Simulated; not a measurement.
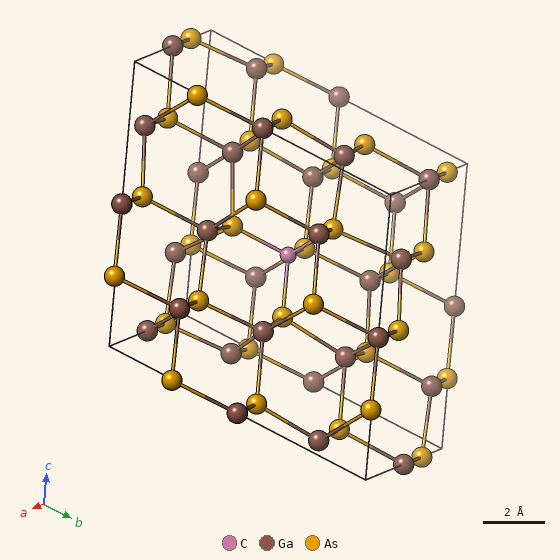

Drawn in the ball-and-stick manner and seen slightly off an axis. The edges of the supercell are marked. The host is GaAs, in a cell of 32 sites, and the cell is neutral.

What imperfection does the supercell contain?

Answer. Carbon on a gallium site (a substitutional impurity). It is bonded to four As in a tetrahedral arrangement at about 2.1 Å.

All computed values are from DFT LDA, scalar-relativistic, plane waves, PAW. Settings: plane waves up to 420 eV, a 3×3×3 k-point grid, Gaussian smearing of 0.02 eV, collinear spins.

Does the defect carry a magnetic moment?

Answer. No net moment in this solution; with an odd number of electrons that comes from partly filled bands.

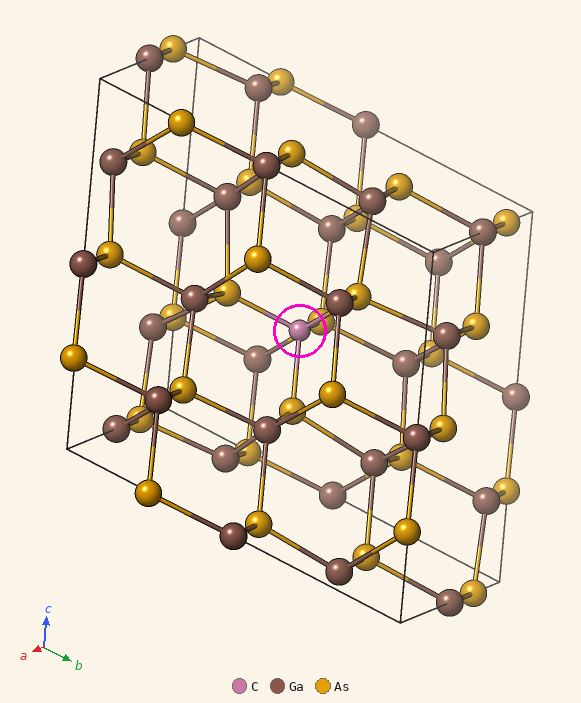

The same cell with a ring at the defect's site.

The atoms were relaxed in the host's cell with the program, DFT LDA, scalar-relativistic, plane waves, PAW.

Run time: the LDA relaxation behind this (32 atoms in its input) took 20 min on 4 threads of Intel Xeon at 2.7 GHz, with a peak memory of 5.7 GiB. The machine was shared, so the time is rough. The program was a development build.
